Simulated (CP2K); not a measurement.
**C2H3N (isocyanomethane) at r2SCAN/TZV2P-MOLOPT-SCAN-GTH (core potential)**

Aim: the energy change on altering one bond length of C2H3N (isocyanomethane) at r2SCAN/TZV2P-MOLOPT-SCAN-GTH (core potential), from 2 runs. 

The results are computed with CP2K 2026.2.

**Measured values to compare with.**

From NIST CCCBDB, for the gas: dipole moment 3.85 D.

The runs below are set against these values where they give the same quantity.

## (1) Starting point

C2H3N: 6 atoms, total charge 0, spin state singlet. As SMILES, `[C-]#[N+]C`. Geometry: relaxed at PBE0-D4/def2-TZVP.

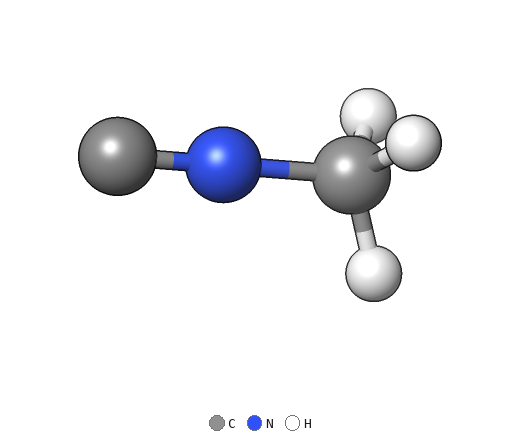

The structure, seen from a chosen angle (carbon grey, nitrogen blue, hydrogen white).

## (2) The energy at r2SCAN/TZV2P-MOLOPT-SCAN-GTH (core potential)

Contents of molecule.inp:

```
&GLOBAL
   PROJECT_NAME molecule
   RUN_TYPE ENERGY
   PRINT_LEVEL MEDIUM
&END GLOBAL

&FORCE_EVAL
   METHOD Quickstep
   &DFT
      BASIS_SET_FILE_NAME BASIS_MOLOPT_UZH
      POTENTIAL_FILE_NAME POTENTIAL_UZH
      &QS
         METHOD GPW
         EPS_DEFAULT 1.0E-10
      &END QS
      ! plane-wave cutoff in Ry
      &MGRID
         CUTOFF 550
         REL_CUTOFF 50
         NGRIDS 4
      &END MGRID
      &POISSON
         PERIODIC NONE
         POISSON_SOLVER MULTIPOLE
      &END POISSON
      ! SCF settings
      &SCF
         SCF_GUESS ATOMIC
         EPS_SCF 1.0E-06
         MAX_SCF 40
         &OT
            MINIMIZER DIIS
            PRECONDITIONER FULL_ALL
         &END OT
         &OUTER_SCF
            EPS_SCF 1.0E-06
            MAX_SCF 5
         &END OUTER_SCF
      &END SCF
      &XC
         &XC_FUNCTIONAL
            &MGGA_X_R2SCAN
            &END MGGA_X_R2SCAN
            &MGGA_C_R2SCAN
            &END MGGA_C_R2SCAN
         &END XC_FUNCTIONAL
      &END XC
      ! extra output
      &PRINT
         &MOMENTS
            PERIODIC F
            REFERENCE COM
            MAX_MOMENT 1
         &END MOMENTS
         &MO_CUBES
            NLUMO 5
            NHOMO -1
            WRITE_CUBE F
         &END MO_CUBES
         &HIRSHFELD OFF
         &END HIRSHFELD
      &END PRINT
   &END DFT
   ! atoms, cell and kinds
   &SUBSYS
      &CELL
         ABC 8.9 9.9 8.8
         PERIODIC NONE
      &END CELL
      &COORD
         UNIT bohr
         C      1.5107227    -3.2563761     1.6705935
         N      0.6712496    -1.4471523     0.7423978
         C     -0.3449128     0.7433994    -0.3813845
         H     -2.1368645     0.2952697    -1.2964088
         H      0.9653666     1.4799390    -1.7920273
         H     -0.6655804     2.1849202     1.0568104
      &END COORD
      &TOPOLOGY
         &CENTER_COORDINATES
         &END CENTER_COORDINATES
      &END TOPOLOGY
      &KIND C
         BASIS_SET TZV2P-MOLOPT-SCAN-GTH-q4
         POTENTIAL GTH-SCAN-q4
      &END KIND
      &KIND N
         BASIS_SET TZV2P-MOLOPT-SCAN-GTH-q5
         POTENTIAL GTH-SCAN-q5
      &END KIND
      &KIND H
         BASIS_SET TZV2P-MOLOPT-SCAN-GTH-q1
         POTENTIAL GTH-SCAN-q1
      &END KIND
   &END SUBSYS
&END FORCE_EVAL
```

On the command line:

```
$ OMP_NUM_THREADS=1 cp2k.psmp -i molecule.inp > molecule.out 2>&1
```

What it wrote:

```text
CP2K| version string:                                       CP2K version 2026.2
[...]
 GLOBAL| Method name                                                        CP2K
[...]
 GLOBAL| Run type                                                         ENERGY
[...]
 DFT| Spin restricted Kohn-Sham (RKS) calculation                            RKS
 DFT| Multiplicity                                                             1
[...]
 DFT| Charge                                                                   0
[...]
 FUNCTIONAL| MGGA_X_R2SCAN:
[...]
 FUNCTIONAL| MGGA_C_R2SCAN:
[...]
 QS| Method:                                                                 GPW
[...]
 QS| Density cutoff [a.u.]:                                                275.0
[...]
 QS| Relative density cutoff [a.u.]:                                        25.0
[...]
                             - Atoms:                                          6
[...]
                             - Spherical basis functions:                    129
[...]
 Number of electrons:                                                         16
[...]
     1 OT DIIS     0.15E+00    2.1     0.14816957       -21.0632169077 -2.11E+01
[...]
    25 OT DIIS     0.15E+00    2.4     0.00000092       -23.0190564876 -1.34E-10
  *** SCF run converged in    25 steps ***
[...]
  Overlap energy of the core charge distribution:               0.00000589317584
  Self energy of the core charge distribution:                -55.92875967165536
  Core Hamiltonian energy:                                     16.91252248459223
  Hartree energy:                                              22.95860248497159
  Exchange-correlation energy:                                 -6.96142767872176
  Total energy:                                               -23.01905648763746
[...]
                     Mulliken Population Analysis
 #  Atom  Element  Kind  Atomic population                           Net charge
       1     C        1          4.095637                             -0.095637
       2     N        2          5.334330                             -0.334330
       3     C        1          3.665890                              0.334110
       4     H        3          0.968064                              0.031936
       5     H        3          0.968109                              0.031891
       6     H        3          0.967970                              0.032030
 # Total charge                             16.000000                  0.000000
[...]
  Dipole moment [Debye]
    X= -0.1533543E+01 Y=  0.3299309E+01 Z= -0.1697671E+01  Total=      4.0148826
[...]
 WARNING : did not converge in ot_eigensolver
 number of iterations          299  exceeded maximum
 current gradient / target gradient   7.6357177916190882E-004  /    1.0000000000000001E-005
[...]
 HOMO - LUMO gap [eV] :    7.440243
 ENERGY| Total FORCE_EVAL ( QS ) energy [hartree]            -23.019056487637457
[...]
```

Run time: 65 s. Hardware: 1 thread of Arm Neoverse V1, shared host; peak memory 0.97 GiB.

## (3) The distorted shape at the same level

Contents of molecule.xyz:

```xyz
6

C      1.083946    -1.652051     1.029317
N      0.639716    -0.694651     0.538137
C      0.101986     0.464539    -0.056543
H     -1.130780     0.156250    -0.686030
H      0.795356     0.854299    -0.803023
H     -0.067704     1.227359     0.704517
```

Contents of mol.inp:

```
&GLOBAL
  PROJECT mol
  RUN_TYPE ENERGY
  PRINT_LEVEL MEDIUM
&END GLOBAL
&FORCE_EVAL
  METHOD QUICKSTEP
  &DFT
    BASIS_SET_FILE_NAME BASIS_MOLOPT_UZH
    POTENTIAL_FILE_NAME POTENTIAL_UZH
    CHARGE 0
    MULTIPLICITY 1
    &QS
      METHOD GPW
      EPS_DEFAULT 1.0E-10
    &END QS
    # plane-wave cutoff in Ry
    &MGRID
      CUTOFF 550
      REL_CUTOFF 50
      NGRIDS 4
    &END MGRID
    &POISSON
      PERIODIC NONE
      POISSON_SOLVER MULTIPOLE
    &END POISSON
    &SCF
      SCF_GUESS ATOMIC
      EPS_SCF 1.0E-06
      MAX_SCF 80
      ADDED_MOS 5
      &DIAGONALIZATION
        ALGORITHM STANDARD
      &END DIAGONALIZATION
      &MIXING
        METHOD DIRECT_P_MIXING
        ALPHA 0.4
      &END MIXING
    &END SCF
    # exchange and correlation
    &XC
      &XC_FUNCTIONAL
        &MGGA_X_R2SCAN
        &END MGGA_X_R2SCAN
        &MGGA_C_R2SCAN
        &END MGGA_C_R2SCAN
      &END XC_FUNCTIONAL
    &END XC
    &PRINT
      &MOMENTS
        PERIODIC F
        REFERENCE COM
        MAX_MOMENT 1
      &END MOMENTS
      &MO ON
        ENERGIES T
        OCCUPATION_NUMBERS T
        NDIGITS 6
        &EACH
          QS_SCF 0
        &END EACH
        ADD_LAST NUMERIC
      &END MO
      &HIRSHFELD OFF
      &END HIRSHFELD
    &END PRINT
  &END DFT
  &SUBSYS
    &CELL
      ABC [angstrom] 9.2 9.9 8.8
      PERIODIC NONE
    &END CELL
    &TOPOLOGY
      COORD_FILE_NAME molecule.xyz
      COORD_FILE_FORMAT XYZ
      &CENTER_COORDINATES
      &END CENTER_COORDINATES
    &END TOPOLOGY
    &KIND C
      BASIS_SET TZV2P-MOLOPT-SCAN-GTH-q4
      POTENTIAL GTH-SCAN-q4
    &END KIND
    &KIND N
      BASIS_SET TZV2P-MOLOPT-SCAN-GTH-q5
      POTENTIAL GTH-SCAN-q5
    &END KIND
    &KIND H
      BASIS_SET TZV2P-MOLOPT-SCAN-GTH-q1
      POTENTIAL GTH-SCAN-q1
    &END KIND
  &END SUBSYS
&END FORCE_EVAL
```

On the command line:

```
$ OMP_NUM_THREADS=1 cp2k.psmp -i mol.inp -o mol.out
```

What it wrote:

```text
CP2K| version string:                                       CP2K version 2026.2
[...]
 GLOBAL| Method name                                                        CP2K
[...]
 GLOBAL| Run type                                                         ENERGY
[...]
 DFT| Spin restricted Kohn-Sham (RKS) calculation                            RKS
 DFT| Multiplicity                                                             1
[...]
 DFT| Charge                                                                   0
[...]
 FUNCTIONAL| MGGA_X_R2SCAN:
[...]
 FUNCTIONAL| MGGA_C_R2SCAN:
[...]
 QS| Method:                                                                 GPW
[...]
 QS| Density cutoff [a.u.]:                                                275.0
[...]
 QS| Relative density cutoff [a.u.]:                                        25.0
[...]
                             - Atoms:                                          6
[...]
                             - Spherical basis functions:                    129
[...]
 Number of electrons:                                                         16
[...]
     1 P_Mix/Diag. 0.40E+00    2.3     1.03685073       -22.5615875152 -2.26E+01
[...]
    14 DIIS/Diag.  0.39E-06    2.7     0.00000033       -22.9820468939 -3.95E-11
  *** SCF run converged in    14 steps ***
[...]
  Overlap energy of the core charge distribution:               0.00000564126121
  Self energy of the core charge distribution:                -55.92875967165536
  Core Hamiltonian energy:                                     16.66519994523968
  Hartree energy:                                              23.15006794701207
  Exchange-correlation energy:                                 -6.86856075574485
  Total energy:                                               -22.98204689388725
[...]
                     Mulliken Population Analysis
 #  Atom  Element  Kind  Atomic population                           Net charge
       1     C        1          4.088093                             -0.088093
       2     N        2          5.333529                             -0.333529
       3     C        1          3.735267                              0.264733
       4     H        3          0.891959                              0.108041
       5     H        3          0.975633                              0.024367
       6     H        3          0.975520                              0.024480
 # Total charge                             16.000000                 -0.000000
[...]
  Dipole moment [Debye]
    X= -0.1368460E+01 Y=  0.3216741E+01 Z= -0.1583241E+01  Total=      3.8375461
 ENERGY| Total FORCE_EVAL ( QS ) energy [hartree]            -22.982046893887251
[...]
```

Wall time 40 s (1 thread of Arm Neoverse V1, shared host); peak memory 1 GiB.

## (4) Summary of results

At r2SCAN/TZV2P-MOLOPT-SCAN-GTH (core potential):

| quantity | value |
| --- | --- |
| first shape: total energy | -23.01906 Eh |
| first shape: dipole moment | 4.01 D |
| first shape: HOMO energy | -7.48 eV |
| first shape: LUMO energy | -0.04 eV |
| first shape: HOMO–LUMO gap | 7.44 eV |
| distorted shape: total energy | -22.98205 Eh |
| distorted shape: dipole moment | 3.84 D |
| distorted shape: HOMO energy | -7.55 eV |
| distorted shape: LUMO energy | -0.98 eV |
| distorted shape: HOMO–LUMO gap | 6.57 eV |
| energy change with the C3–H4 bond stretched from 1.091 to 1.418 Å | 1.007 eV |

In words: With the C3–H4 bond stretched from 1.091 to 1.418 Å the energy rises by 1.01 eV (23 kcal/mol). The first shape isn't relaxed at this level, so the change isn't measured from a minimum. Experiment gives 3.85 D for the dipole moment (NIST CCCBDB), so the computed value is 0.16 D (4 %) too high.
